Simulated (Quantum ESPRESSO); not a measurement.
The system is KMgF3, space group Pm-3m.

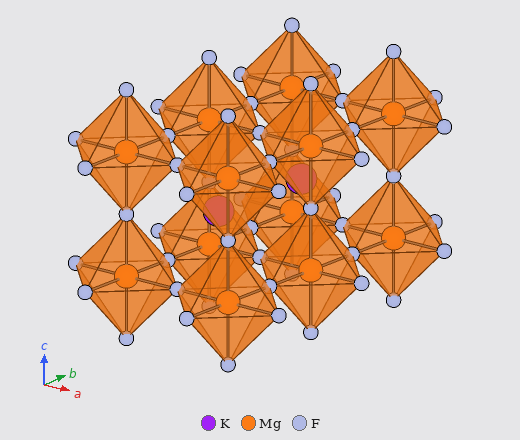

The structure (potassium purple, magnesium orange, fluorine light blue). 1×2×1 cells are drawn. Some periodic images of atoms are drawn too.

The structure is cubic, space group Pm-3m (No. 221). The conventional cell has a = 3.989 Å, b = 3.989 Å, c = 3.989 Å, α = 90.00°, β = 90.00°, γ = 90.00°. K has 12 F at 2.82 Å nearest. Nearest to Mg lie 6 F at 1.99 Å. Nearest to F lie 2 Mg at 1.99 Å and 4 K at 2.82 Å. Farther neighbours and most contacts between anions are not listed.

```xyz
5
Lattice="3.9895 0.0000 0.0000 0.0000 3.9895 0.0000 0.0000 0.0000 3.9895" Properties=species:S:1:pos:R:3 pbc="T T T"
K     1.9947    1.9947    1.9947
Mg    0.0000    0.0000    0.0000
F     1.9947    0.0000    0.0000
F     0.0000    1.9947    0.0000
F     0.0000    0.0000    1.9947
```

Computed with Quantum ESPRESSO 7.5: DFT PBEsol, scalar-relativistic, plane waves, GBRV ultrasoft pseudopotentials. Settings: cutoff 55 Ry, 8×8×8 k-mesh, fixed occupations, response threshold 1.00e-18, field response on, q point (0, 0, 0).

Question: What does the calculation give for the Born charge (rows field, columns displacement), before the sum rule?

Neutrality makes the Born charges add up to zero, which they do to 0.01 e. The most electronegative element, F, alone carries negative charge. Symmetry leaves 3 kinds of site among the 5 atoms, and equivalent atoms share their principal values. Mean Born charge (rows field, columns displacement), before the sum rule: K1 1.19, Mg2 2.00, F3 -1.06 e.

Born charge (rows field, columns displacement), before the sum rule (e), principal values of the symmetric part by kind of site:

| atom | atoms with these values | low | middle | high | mean |
| --- | --- | --- | --- | --- | --- |
| K1 | 1 | 1.19 | 1.19 | 1.19 | 1.19 |
| Mg2 | 1 | 2.00 | 2.00 | 2.00 | 2.00 |
| F3 | 3 | -1.27 | -0.96 | -0.96 | -1.06 |

In full for Mg2:

```
2.00 0.00 0.00
0.00 2.00 0.00
0.00 0.00 2.00
```

Wall times in the study that this comes from, which may hold more runs than are used here (PBEsol, KMgF3, 5 atoms, k-mesh 8×8×8, cutoff 55 Ry), all on 4 MPI ranks of Arm Neoverse V1, shared host:

| program | run | wall time |
| --- | --- | --- |
| Quantum ESPRESSO's pw.x | SCF | 20 s |
| Quantum ESPRESSO's ph.x | phonons by linear response | 13 min |

Each time is that of one step. Some steps read the files of earlier runs, which need not all be listed here.

[Host names and launcher messages were left out of these logs when they were recorded.]

[Logs are printed without paths, hosts, clocks, repeated set-up lines and the standing remarks that a program may print on its own settings, such as how far it seeks lower states.]

[Hosts, paths, dates, database ids (printed as entryN), source tags and the programs' standing remarks are cut or masked in the printed files.]
